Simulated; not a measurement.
# Tl2TeCl6: a trial structure relaxed, part 2 of 3

Where does Tl2TeCl6 go from the start given, structure listed in a database for this formula (Fm-3m, No. 225)?

DFT PBE, scalar-relativistic, plane waves, PAW. Earlier steps stand in the parts before.

**3. Full relaxation**

input.yaml reads:

```yaml
crystal:
  lattice:
    - [0.0, 5.0667301531, 5.0667301531]
    - [5.0667301531, 0.0, 5.0667301531]
    - [5.0667301531, 5.0667301531, 0.0]
  atoms:
    - { symbol: Tl, position: [0.25, 0.25, 0.25] }
    - { symbol: Tl, position: [0.75, 0.75, 0.75] }
    - { symbol: Te, position: [0.0, 0.0, 0.0] }
    - { symbol: Cl, position: [0.74910033, 0.25089967, 0.74910033] }
    - { symbol: Cl, position: [0.25089967, 0.25089967, 0.74910033] }
    - { symbol: Cl, position: [0.74910033, 0.74910033, 0.25089967] }
    - { symbol: Cl, position: [0.25089967, 0.74910033, 0.25089967] }
    - { symbol: Cl, position: [0.25089967, 0.74910033, 0.74910033] }
    - { symbol: Cl, position: [0.74910033, 0.25089967, 0.25089967] }
basis:
  ecutwfc: 420
kpoints:
  mp_grid: { grid: [6, 6, 6] }
hamiltonian:
  xc: pbe
scf:
  occupations: { method: gaussian, width: 0.02 }
output:
  forces: true
  stress: true
  eigenvalues: true
relax:
  adjacent_minimum: "off"
  f_tol: 0.01
  max_steps: 80
  cell: { stress_tol: 0.05 }
```

Run with:

```sh
$ dft run input.yaml --threads 1 --pin off --max-ram 2560MiB --backend cpu --events-out ev --progress --plain --runs-dir out
```

Output:

```text
Warning: RAYON_NUM_THREADS=1 ignored (pool sized by the plan → 1); use --threads N
Engine: dft, aarch64-unknown-linux-gnu
Pseudopotentials: kind: paw
Pseudopotential: Tl, paw, valence charge 13, recommended cutoff 420 eV (normal), Tl.paw
Pseudopotential: Te, paw, valence charge 16, recommended cutoff 420 eV (normal), Te.paw
Pseudopotential: Cl, paw, valence charge 7, recommended cutoff 420 eV (normal), Cl.paw
Functional definition: PBE
  parameter kappa = 0.804
  parameter beta = 0.06672455060314922
  exchange = pbe_x(kappa = kappa, mu = beta*pi^2/3)
  correlation = pbe_c(beta = beta)
Crystal: 9 atoms, lattice volume = 260.144 Å³
Basis set: ecut = 420 eV, 5029 PW (Γ), exchange–correlation on 96×96×96 points (8 copies of the dense FFT grid, shifted against one another)
Bands: 51, of which v1, the nominal top of the filled ones, is band 42 counted from 1 (41 counted from 0)
Symmetry: 48 space group operations
Space group: Fm-3m (ITA 225), of the structure as read, at distance tolerance 6.4e-5 Å
k-points: 16 of 216
Non-local potential: Tl, projectors of the file, l = 0: 2, l = 1: 2, l = 2: 2, l = 3: 1
Non-local potential: Te, projectors of the file, l = 0: 2, l = 1: 2, l = 2: 2, l = 3: 2
Non-local potential: Cl, projectors of the file, l = 0: 2, l = 1: 2, l = 2: 2
PAW form: soft (Blöchl's): semilocal exchange-correlation on the pseudo side does not see the compensation charge
PAW one-centre angular grid: Tl, 590 points (default); XC on 64 Gauss nodes
PAW one-centre angular grid: Te, 590 points (default); XC on 64 Gauss nodes
PAW one-centre angular grid: Cl, 110 points (default); XC on 64 Gauss nodes
Initial density: superposition of atomic densities (neutral atoms: chi_scale 0, normalization atom), corrected by the library's trained network
Initial wavefunctions: pseudopotential atomic-orbital guess
Functional: x = pbe(κ = 0.804, μ = 0.2195149727645171), c = pbe(β = 0.06672455060314922)
SCF iter   1: F=—  HF=-36352.598487 eV  |F-HF|=—  |Δ(HF+E_count)|=         —  Δρ=6.07e-4  dr2=5.74e-4  ethr=1.77e-3  ⟨swp⟩=10.9  Hψ=3839  notcnv=0
preconditioner: auto → Resta (q_TF=auto, 2.260 Å⁻¹)  ε∞=4.4  [insulator: Δε(μ)=2.468 eV  Ē_g=10.725 eV  σ=0.020 eV  W_gap=1.00  n_scr=58 (ndim 8)  ℏωp=19.8 eV  f_vac=0.026  D(μ)=0.00/eV (n_scr^D=0)  ε∞_Penn≈4.4]
SCF iter   2: F=—  HF=-36352.596225 eV  |F-HF|=—  |Δ(HF+E_count)|=   2.26e-3  Δρ=3.02e-4  dr2=1.41e-4  ethr=6.84e-7  ⟨swp⟩=2.9  Hψ=2167  notcnv=0  defer=56
SCF iter   3: F=—  HF=-36352.596348 eV  |F-HF|=—  |Δ(HF+E_count)|=   1.23e-4  Δρ=1.55e-4  dr2=4.67e-5  ethr=1.68e-7  ⟨swp⟩=2.1  Hψ=1330  notcnv=0  defer=56
SCF iter   4: F=—  HF=-36352.596277 eV  |F-HF|=—  |Δ(HF+E_count)|=   7.12e-5  Δρ=2.64e-5  dr2=2.07e-6  ethr=5.56e-8  ⟨swp⟩=2.0  Hψ=1348  notcnv=0  defer=56
SCF iter   5: F=—  HF=-36352.596278 eV  |F-HF|=—  |Δ(HF+E_count)|=   6.04e-7  Δρ=9.38e-6  dr2=3.05e-7  ethr=2.47e-9  ⟨swp⟩=2.0  Hψ=1425  notcnv=0  defer=56
SCF iter   6: F=-36352.596278 eV  HF=-36352.596278 eV  |F-HF|=7.60e-9  |Δ(HF+E_count)|=   8.96e-8  Δρ=2.02e-6  dr2=2.21e-8  ethr=1.19e-10  ⟨swp⟩=9.9  Hψ=3625  notcnv=0
SCF 1 converged in 6 iterations: F = -36352.596278 eV  dr2 = 2.21e-8
relax step   1: F+E_penalty+E_count = -36352.59627768 eV  Δ(F+E_penalty+E_count) = +0.000e0 eV  max|allowed force component| = 1.040e-1 eV/Å  Δτ_max = 0.0000 Å  P = +1.428 GPa  Ω = 260.144 Å³  (6 SCF iters, dr2 threshold 1.00e-7 eV, accepted)
Crystal: 9 atoms, lattice volume = 273.127 Å³
Basis set: ecut = 420 eV, 5329 PW (Γ), exchange–correlation on 96×96×96 points (8 copies of the dense FFT grid, shifted against one another)
Initial density: handed on by an earlier stage of this run
Initial wavefunctions: those handed on with the density
iter 1 solved again at ethr=2.84e-5 eV; its pass at ethr=3.10e-3 eV (dr2=2.38e-2 eV) is discarded
SCF iter   1: F=—  HF=-36352.668141 eV  |F-HF|=—  |Δ(HF+E_count)|=         —  Δρ=1.80e-3  dr2=2.36e-2  ethr=2.84e-5  ⟨swp⟩=2.1  Hψ=4605  notcnv=0
preconditioner: auto → Resta (q_TF=auto, 2.242 Å⁻¹)  ε∞=4.3  [insulator: Δε(μ)=2.549 eV  Ē_g=10.603 eV  σ=0.020 eV  W_gap=1.00  n_scr=58 (ndim 8)  ℏωp=19.3 eV  f_vac=0.035  D(μ)=0.00/eV (n_scr^D=0)  ε∞_Penn≈4.3]
SCF iter   2: F=—  HF=-36352.661846 eV  |F-HF|=—  |Δ(HF+E_count)|=   6.29e-3  Δρ=1.03e-3  dr2=7.55e-3  ethr=2.81e-5  ⟨swp⟩=2.8  Hψ=1337  notcnv=0
SCF iter   3: F=—  HF=-36352.658702 eV  |F-HF|=—  |Δ(HF+E_count)|=   3.14e-3  Δρ=3.11e-4  dr2=1.13e-3  ethr=8.99e-6  ⟨swp⟩=2.2  Hψ=1241  notcnv=0
SCF iter   4: F=—  HF=-36352.658294 eV  |F-HF|=—  |Δ(HF+E_count)|=   4.09e-4  Δρ=1.08e-4  dr2=3.82e-5  ethr=1.34e-6  ⟨swp⟩=3.0  Hψ=1502  notcnv=0
SCF iter   5: F=—  HF=-36352.658171 eV  |F-HF|=—  |Δ(HF+E_count)|=   1.23e-4  Δρ=3.03e-5  dr2=4.48e-6  ethr=4.55e-8  ⟨swp⟩=2.0  Hψ=1485  notcnv=0
SCF iter   6: F=-36352.658177 eV  HF=-36352.658176 eV  |F-HF|=5.10e-7  |Δ(HF+E_count)|=   5.13e-6  Δρ=7.53e-6  dr2=2.62e-7  ethr=1.07e-9  ⟨swp⟩=7.2  Hψ=3869  notcnv=0
SCF 2 converged in 6 iterations: F = -36352.658177 eV  dr2 = 2.62e-7
relax step   2: F+E_penalty+E_count = -36352.65817664 eV  Δ(F+E_penalty+E_count) = -6.190e-2 eV  max|allowed force component| = 1.784e-2 eV/Å  Δτ_max = 0.0251 Å  P = +0.407 GPa  Ω = 273.127 Å³  energy of the carried Pulay correction = -1.220e-3 eV  (6 SCF iters, dr2 threshold 9.00e-7 eV, accepted)
Crystal: 9 atoms, lattice volume = 279.570 Å³
Basis set: ecut = 420 eV, 5577 PW (Γ), exchange–correlation on 96×96×96 points (8 copies of the dense FFT grid, shifted against one another)
iter 1 solved again at ethr=6.83e-6 eV; its pass at ethr=3.10e-3 eV (dr2=5.74e-3 eV) is discarded
SCF iter   1: F=—  HF=-36352.668393 eV  |F-HF|=—  |Δ(HF+E_count)|=         —  Δρ=9.57e-4  dr2=5.71e-3  ethr=6.83e-6  ⟨swp⟩=2.4  Hψ=3971  notcnv=0
preconditioner: auto → Resta (q_TF=auto, 2.233 Å⁻¹)  ε∞=4.3  [insulator: Δε(μ)=2.576 eV  Ē_g=10.558 eV  σ=0.020 eV  W_gap=1.00  n_scr=58 (ndim 8)  ℏωp=19.1 eV  f_vac=0.042  D(μ)=0.00/eV (n_scr^D=0)  ε∞_Penn≈4.3]
SCF iter   2: F=—  HF=-36352.666901 eV  |F-HF|=—  |Δ(HF+E_count)|=   1.49e-3  Δρ=5.35e-4  dr2=1.86e-3  ethr=6.80e-6  ⟨swp⟩=2.0  Hψ=1180  notcnv=0
SCF iter   3: F=—  HF=-36352.666116 eV  |F-HF|=—  |Δ(HF+E_count)|=   7.85e-4  Δρ=1.49e-4  dr2=2.81e-4  ethr=2.21e-6  ⟨swp⟩=2.0  Hψ=993  notcnv=0
SCF iter   4: F=—  HF=-36352.665850 eV  |F-HF|=—  |Δ(HF+E_count)|=   2.66e-4  Δρ=5.75e-5  dr2=1.09e-5  ethr=3.35e-7  ⟨swp⟩=2.9  Hψ=1458  notcnv=0
SCF iter   5: F=—  HF=-36352.665858 eV  |F-HF|=—  |Δ(HF+E_count)|=   7.76e-6  Δρ=1.52e-5  dr2=1.21e-6  ethr=1.30e-8  ⟨swp⟩=2.0  Hψ=1485  notcnv=0
SCF iter   6: F=-36352.665859 eV  HF=-36352.665859 eV  |F-HF|=1.53e-7  |Δ(HF+E_count)|=   1.29e-6  Δρ=3.93e-6  dr2=7.16e-8  ethr=4.92e-10  ⟨swp⟩=7.2  Hψ=3555  notcnv=0
SCF 3 converged in 6 iterations: F = -36352.665859 eV  dr2 = 7.16e-8
relax step   3: F+E_penalty+E_count = -36352.66585935 eV  Δ(F+E_penalty+E_count) = -7.683e-3 eV  max|allowed force component| = 1.490e-2 eV/Å  Δτ_max = 0.0159 Å  P = +0.093 GPa  Ω = 279.570 Å³  energy of the carried Pulay correction = -1.803e-3 eV  (6 SCF iters, dr2 threshold 4.13e-7 eV, accepted)
Crystal: 9 atoms, lattice volume = 280.782 Å³
iter 1 solved again at ethr=2.04e-7 eV; its pass at ethr=3.10e-3 eV (dr2=1.72e-4 eV) is discarded
SCF iter   1: F=—  HF=-36352.666229 eV  |F-HF|=—  |Δ(HF+E_count)|=         —  Δρ=1.33e-4  dr2=1.40e-4  ethr=2.04e-7  ⟨swp⟩=3.0  Hψ=3947  notcnv=0
preconditioner: auto → Resta (q_TF=auto, 2.231 Å⁻¹)  ε∞=4.3  [insulator: Δε(μ)=2.570 eV  Ē_g=10.542 eV  σ=0.020 eV  W_gap=1.00  n_scr=58 (ndim 8)  ℏωp=19.1 eV  f_vac=0.041  D(μ)=0.00/eV (n_scr^D=0)  ε∞_Penn≈4.3]
SCF iter   2: F=—  HF=-36352.666189 eV  |F-HF|=—  |Δ(HF+E_count)|=   4.06e-5  Δρ=7.63e-5  dr2=4.57e-5  ethr=1.67e-7  ⟨swp⟩=2.3  Hψ=1206  notcnv=0
SCF iter   3: F=—  HF=-36352.666158 eV  |F-HF|=—  |Δ(HF+E_count)|=   3.03e-5  Δρ=2.44e-5  dr2=6.45e-6  ethr=5.44e-8  ⟨swp⟩=2.0  Hψ=998  notcnv=0
SCF iter   4: F=—  HF=-36352.666015 eV  |F-HF|=—  |Δ(HF+E_count)|=   1.43e-4  Δρ=7.92e-6  dr2=2.35e-7  ethr=7.68e-9  ⟨swp⟩=3.0  Hψ=1502  notcnv=0
SCF iter   5: F=—  HF=-36352.666015 eV  |F-HF|=—  |Δ(HF+E_count)|=   1.25e-7  Δρ=2.30e-6  dr2=2.89e-8  ethr=2.80e-10  ⟨swp⟩=2.0  Hψ=1485  notcnv=0
SCF iter   6: F=-36352.666015 eV  HF=-36352.666015 eV  |F-HF|=2.57e-9  |Δ(HF+E_count)|=   2.28e-8  Δρ=5.81e-7  dr2=1.64e-9  ethr=2.57e-11  ⟨swp⟩=4.5  Hψ=2874  notcnv=0
SCF 4 converged in 6 iterations: F = -36352.666015 eV  dr2 = 1.64e-9
relax step   4: F+E_penalty+E_count = -36352.66601506 eV  Δ(F+E_penalty+E_count) = -1.557e-4 eV  max|allowed force component| = 1.008e-2 eV/Å  Δτ_max = 0.0006 Å  P = -0.020 GPa  Ω = 280.782 Å³  energy of the carried Pulay correction = -1.911e-3 eV  (6 SCF iters, dr2 threshold 2.16e-8 eV, accepted)
Crystal: 9 atoms, lattice volume = 280.947 Å³
iter 1 solved again at ethr=1.41e-8 eV; its pass at ethr=3.10e-3 eV (dr2=1.18e-5 eV) is discarded
SCF iter   1: F=—  HF=-36352.666195 eV  |F-HF|=—  |Δ(HF+E_count)|=         —  Δρ=6.79e-5  dr2=1.17e-5  ethr=1.41e-8  ⟨swp⟩=2.8  Hψ=3724  notcnv=0
preconditioner: auto → Resta (q_TF=auto, 2.231 Å⁻¹)  ε∞=4.3  [insulator: Δε(μ)=2.573 eV  Ē_g=10.545 eV  σ=0.020 eV  W_gap=1.00  n_scr=58 (ndim 8)  ℏωp=19.1 eV  f_vac=0.041  D(μ)=0.00/eV (n_scr^D=0)  ε∞_Penn≈4.3]
SCF iter   2: F=—  HF=-36352.666178 eV  |F-HF|=—  |Δ(HF+E_count)|=   1.72e-5  Δρ=3.65e-5  dr2=3.89e-6  ethr=1.39e-8  ⟨swp⟩=1.0  Hψ=816  notcnv=0
SCF iter   3: F=—  HF=-36352.666031 eV  |F-HF|=—  |Δ(HF+E_count)|=   1.46e-4  Δρ=6.02e-6  dr2=4.79e-7  ethr=4.63e-9  ⟨swp⟩=2.4  Hψ=1314  notcnv=0
SCF iter   4: F=—  HF=-36352.666031 eV  |F-HF|=—  |Δ(HF+E_count)|=   1.39e-7  Δρ=3.37e-6  dr2=4.66e-8  ethr=5.71e-10  ⟨swp⟩=2.0  Hψ=1068  notcnv=0
SCF iter   5: F=-36352.666031 eV  HF=-36352.666031 eV  |F-HF|=1.12e-9  |Δ(HF+E_count)|=   2.09e-8  Δρ=8.29e-7  dr2=3.00e-9  ethr=7.55e-12  ⟨swp⟩=3.1  Hψ=3567  notcnv=0
SCF 5 converged in 5 iterations: F = -36352.666031 eV  dr2 = 3.00e-9
relax step   5: F+E_penalty+E_count = -36352.66603106 eV  Δ(F+E_penalty+E_count) = -1.600e-5 eV  max|allowed force component| = 1.248e-3 eV/Å  Δτ_max = 0.0015 Å  P = +0.001 GPa  Ω = 280.947 Å³  energy of the carried Pulay correction = -1.926e-3 eV  (5 SCF iters, dr2 threshold 6.34e-9 eV, accepted)
Basis set: ecut = 420 eV, 5577 PW (Γ), exchange–correlation on 100×100×100 points (8 copies of the dense FFT grid, shifted against one another)
Initial wavefunctions: pseudopotential atomic-orbital guess (no wavefunctions were taken with the density)
iter 1 solved again at ethr=1.89e-7 eV; its pass at ethr=3.10e-3 eV (dr2=1.59e-4 eV) is discarded
SCF iter   1: F=—  HF=-36352.666261 eV  |F-HF|=—  |Δ(HF+E_count)|=         —  Δρ=1.54e-4  dr2=3.95e-6  ethr=1.89e-7  ⟨swp⟩=3.4  Hψ=6158  notcnv=0
preconditioner: auto → Resta (q_TF=auto, 2.231 Å⁻¹)  ε∞=4.3  [insulator: Δε(μ)=2.572 eV  Ē_g=10.545 eV  σ=0.020 eV  W_gap=1.00  n_scr=58 (ndim 8)  ℏωp=19.1 eV  f_vac=0.041  D(μ)=0.00/eV (n_scr^D=0)  ε∞_Penn≈4.3]
SCF iter   2: F=—  HF=-36352.667448 eV  |F-HF|=—  |Δ(HF+E_count)|=   1.19e-3  Δρ=7.74e-5  dr2=8.32e-7  ethr=4.70e-9  ⟨swp⟩=2.0  Hψ=1467  notcnv=0
SCF iter   3: F=—  HF=-36352.667874 eV  |F-HF|=—  |Δ(HF+E_count)|=   4.26e-4  Δρ=1.22e-5  dr2=3.85e-8  ethr=9.91e-10  ⟨swp⟩=2.0  Hψ=1269  notcnv=0
SCF iter   4: F=—  HF=-36352.667884 eV  |F-HF|=—  |Δ(HF+E_count)|=   9.92e-6  Δρ=9.80e-7  dr2=1.48e-9  ethr=4.58e-11  ⟨swp⟩=2.8  Hψ=1449  notcnv=0
SCF iter   5: F=-36352.667884 eV  HF=-36352.667884 eV  |F-HF|=3.76e-9  |Δ(HF+E_count)|=   1.50e-8  Δρ=2.51e-7  dr2=6.87e-11  ethr=1.00e-12  ⟨swp⟩=3.8  Hψ=3678  notcnv=0
SCF 6 converged in 5 iterations: F = -36352.667884 eV  dr2 = 6.87e-11
relax step   6: F+E_penalty+E_count = -36352.66788437 eV  Δ(F+E_penalty+E_count) = -1.853e-3 eV  max|allowed force component| = 1.072e-3 eV/Å  Δτ_max = 0.0000 Å  P = -0.001 GPa  Ω = 280.947 Å³  stress off target by 1.46e-3 GPa  SCF on the basis re-selected at this cell (its energy is not comparable with the rows above)  (5 SCF iters)
basis re-selected at this cell: Δ(F+E_penalty+E_count) = -1.853e-3 eV, ΔP = -0.002 GPa vs the last step (what re-selecting the basis moved, of the pressure what is left beyond the Pulay correction that the steps carried, after the strain that the cell walked since its last selection, with what the two solves' SCF thresholds leave and, on support functions, any second-order correction that the steps lacked; it is no measure of the basis error at this ecutwfc). The dense FFT grid was sized anew with the basis: this SCF ran on 50×50×50 points, the steps before it on 48×48×48, so part of this shift can come from that change (see relax.cell in the input reference). This SCF's stress stands 1.46e-3 GPa from its target on what of the cell is left free (relax.cell.stress_tol is 5.00e-2 GPa) and its largest allowed force component is 1.07e-3 eV/Å (relax.f_tol is 1.00e-2 eV/Å): within both
SCF converged after 5 iterations
Free energy (F): -36352.667884 eV
Harris-Foulkes:  -36352.667884 eV  (|F-HF|=3.76e-9)
Internal energy: -36352.667884 eV  (E = F + TS)
E sigma→0 (E₀):  -36352.667884 eV
Fermi energy:    4.222410 eV
--- Per-component energies (eV) ---
  E_band       = -604.679248
  E_kinetic    = 1802.841618
  E_local      = -5753.841711  (includes V_loc(G=0)·N_el)
  E_nonlocal   = 495.704190
  E_hartree    = 2430.649057
  E_xc         = -1226.493945
  E_vxc        = -1116.272370  (∫ρ·V_xc dr)
  E_paw        = -28938.602990  (= ΣΔE_a)
  E_vpaw       = -894.409505  (= ΣTr[D̂ρ^β])
  E_aug_tail   = 0.000434  (compensation charges beyond the density's cutoff)
  E_ewald      = -5162.924537
  E_smearing   = -0.000000  (= −TS)
  E_closure    = 0.000000  (closes the sum)
  Σ components = -36352.667884   (vs F -36352.667884, Δ=0.00e0)
--- Forces (eV/Å), atoms counted from 1 ---
  atom   1  Tl    -0.00000000    -0.00000000    -0.00000000
  atom   2  Tl    -0.00000000     0.00000000     0.00000000
  atom   3  Te    -0.00000000     0.00000000    -0.00000000
  atom   4  Cl    -0.00000000    -0.00107197     0.00000000
  atom   5  Cl     0.00000000     0.00000000     0.00107197
  atom   6  Cl    -0.00000000    -0.00000000    -0.00107197
  atom   7  Cl     0.00000000     0.00107197     0.00000000
  atom   8  Cl    -0.00107197    -0.00000000    -0.00000000
  atom   9  Cl     0.00107197    -0.00000000     0.00000000
  max |Σ_I F_I| component: 1.15e-17 eV/Å
--- Stress (GPa, compression-positive) ---
       -0.001456      -0.000000       0.000000
       -0.000000      -0.001456      -0.000000
        0.000000      -0.000000      -0.001456
  P = ⅓ Tr σ = -0.0015 GPa (-0.015 kbar)
--- Band table (eV; the first three rows and the last of 16) ---
  k-point 0: bands = ["-34.9055", "-34.9055", "-34.9055", "-34.8990", "-34.8990", "-12.0345", "-10.8612", "-10.8612", "-10.8612", "-10.5375", "-10.5375", "-7.3630", "-6.9186", "-6.9186", "-6.9156", "-6.9156", "-6.9156", "-6.9102", "-6.9102", "-6.9073", "-6.9073", "-6.9073", "-1.5866", "-1.5866", "-1.5866", "-0.7805", "-0.6814", "0.1246", "0.1246", "0.1246", "1.2389", "1.2389", "1.4810", "1.4810", "1.4810", "1.5236", "1.5236", "1.5236", "1.9968", "2.1349", "2.1349", "2.1349", "5.8804", "5.8804", "5.8804", "8.2142", "8.2142", "8.2142", "8.5340", "8.5340", "8.5340"]
  k-point 1: bands = ["-34.9055", "-34.9055", "-34.9055", "-34.8990", "-34.8990", "-12.0174", "-10.8929", "-10.8495", "-10.8495", "-10.5507", "-10.5507", "-7.3287", "-6.9192", "-6.9192", "-6.9165", "-6.9160", "-6.9160", "-6.9118", "-6.9118", "-6.9093", "-6.9087", "-6.9087", "-1.6565", "-1.5251", "-1.5251", "-0.8975", "-0.8273", "0.1936", "0.1936", "0.4744", "1.1243", "1.1243", "1.4216", "1.4216", "1.4465", "1.5449", "1.5449", "1.5582", "2.0668", "2.0668", "2.0921", "2.2535", "5.7900", "6.0253", "6.0253", "7.8148", "8.0073", "8.1269", "8.1269", "8.3315", "8.3315"]
  k-point 2: bands = ["-34.9055", "-34.9055", "-34.9055", "-34.8990", "-34.8990", "-11.9806", "-10.9582", "-10.8226", "-10.8226", "-10.5808", "-10.5808", "-7.2600", "-6.9211", "-6.9211", "-6.9182", "-6.9167", "-6.9167", "-6.9151", "-6.9151", "-6.9137", "-6.9108", "-6.9108", "-1.7722", "-1.3875", "-1.3875", "-1.1368", "-0.9662", "0.3631", "0.3631", "0.9196", "0.9196", "1.0327", "1.1898", "1.1898", "1.5488", "1.6408", "1.6408", "1.6519", "1.9349", "1.9349", "1.9822", "2.6137", "5.6025", "6.3081", "6.3081", "7.1075", "7.2369", "7.9694", "7.9694", "8.0432", "8.0432"]
  k-point 15: bands = ["-34.9055", "-34.9055", "-34.9055", "-34.8990", "-34.8990", "-11.9373", "-10.8934", "-10.8753", "-10.8686", "-10.6546", "-10.5572", "-7.1788", "-6.9265", "-6.9235", "-6.9224", "-6.9220", "-6.9201", "-6.9188", "-6.9168", "-6.9120", "-6.9119", "-6.9102", "-1.5005", "-1.4875", "-1.4716", "-1.2767", "-1.1372", "0.5061", "0.8771", "0.9305", "0.9482", "0.9687", "1.3245", "1.3456", "1.4083", "1.4239", "1.4998", "1.6207", "1.7027", "1.7944", "2.0166", "2.9357", "6.1711", "6.2607", "6.3797", "6.6094", "7.1116", "7.3684", "7.4658", "7.6855", "7.6987"]
--- Relaxed structure (5 steps of the walk, 5 accepted, 1 SCFs on fresh bases) ---
  F+E_penalty+E_count = -36352.66788437 eV   max|allowed force component| = 1.072e-3 eV/Å   (the final SCF, on the basis selected at the relaxed cell)
  cell:  # Å, volume = 280.9467 Å³
    - [1.2021893390113033e-34, 5.19833987642423, 5.19833987642423]
    - [5.19833987642423, 1.4888040158616803e-34, 5.19833987642423]
    - [5.19833987642423, 5.19833987642423, -2.0063027379526388e-34]
  atoms:
    - { symbol: Tl, position: [0.24999999999999997, 0.24999999999999997, 0.24999999999999997] }
    - { symbol: Tl, position: [0.7499999999999998, 0.7499999999999998, 0.7499999999999998] }
    - { symbol: Te, position: [-5.468495067860496e-20, -3.0908885166167814e-20, 4.041931137114278e-20] }
    - { symbol: Cl, position: [0.7533583503079069, 0.246641649692093, 0.7533583503079069] }
    - { symbol: Cl, position: [0.246641649692093, 0.246641649692093, 0.7533583503079069] }
    - { symbol: Cl, position: [0.7533583503079069, 0.7533583503079069, 0.246641649692093] }
    - { symbol: Cl, position: [0.246641649692093, 0.7533583503079069, 0.24664164969209296] }
    - { symbol: Cl, position: [0.246641649692093, 0.7533583503079069, 0.7533583503079069] }
    - { symbol: Cl, position: [0.7533583503079069, 0.246641649692093, 0.24664164969209296] }
```

Run time: 91 s. Hardware: 1 thread of Arm Neoverse V1, shared host; peak memory 0.57 GiB.

The steps of the relaxation:

| step | energy from step 1 (eV/cell) | largest force component (eV/Å) | pressure (GPa) | volume (Å³) |
| --- | --- | --- | --- | --- |
| 1 | 0.0000 | 0.1040 | 1.43 | 260.14 |
| 2 | -0.0619 | 0.0178 | 0.41 | 273.13 |
| 3 | -0.0696 | 0.0149 | 0.09 | 279.57 |
| 4 | -0.0697 | 0.0101 | -0.02 | 280.78 |
| 5 | -0.0698 | 0.0012 | 0.00 | 280.95 |
| 6 | -0.0716 | 0.0011 | 0.00 | 280.95 |

Step 1 is the start. Step 6 repeats the geometry before it on a plane-wave basis chosen anew for that cell, so its energy need not be comparable with the rows above.

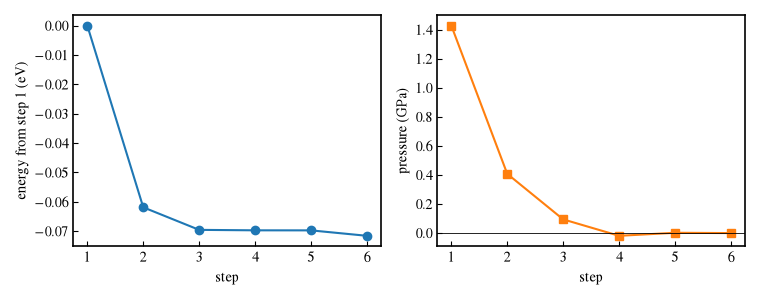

Energy and pressure along the relaxation.

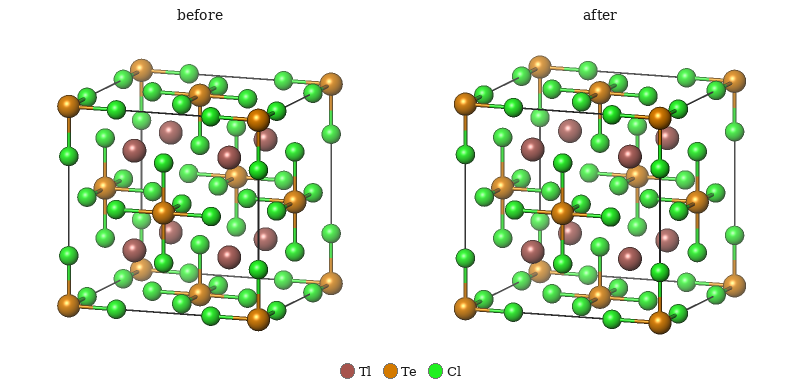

The structure before (left) and after (right) the relaxation, drawn at the same scale.

Lengths and angles in the start's conventional setting:

|  | before | after | change |
| --- | --- | --- | --- |
| a (Å) | 10.133 | 10.397 | +2.6 % |
| b (Å) | 10.133 | 10.397 | +2.6 % |
| c (Å) | 10.133 | 10.397 | +2.6 % |
| volume (Å³/atom) | 28.90 | 31.22 | +8.0 % |
| shortest distance (Å) | 2.542 | 2.564 | +0.9 % |
| space group (0.01 Å) | Fm-3m | Fm-3m | same |

The run keeps the 48 symmetry operations of the start, so it could not have lowered the symmetry.

[end of part 2 of 3]
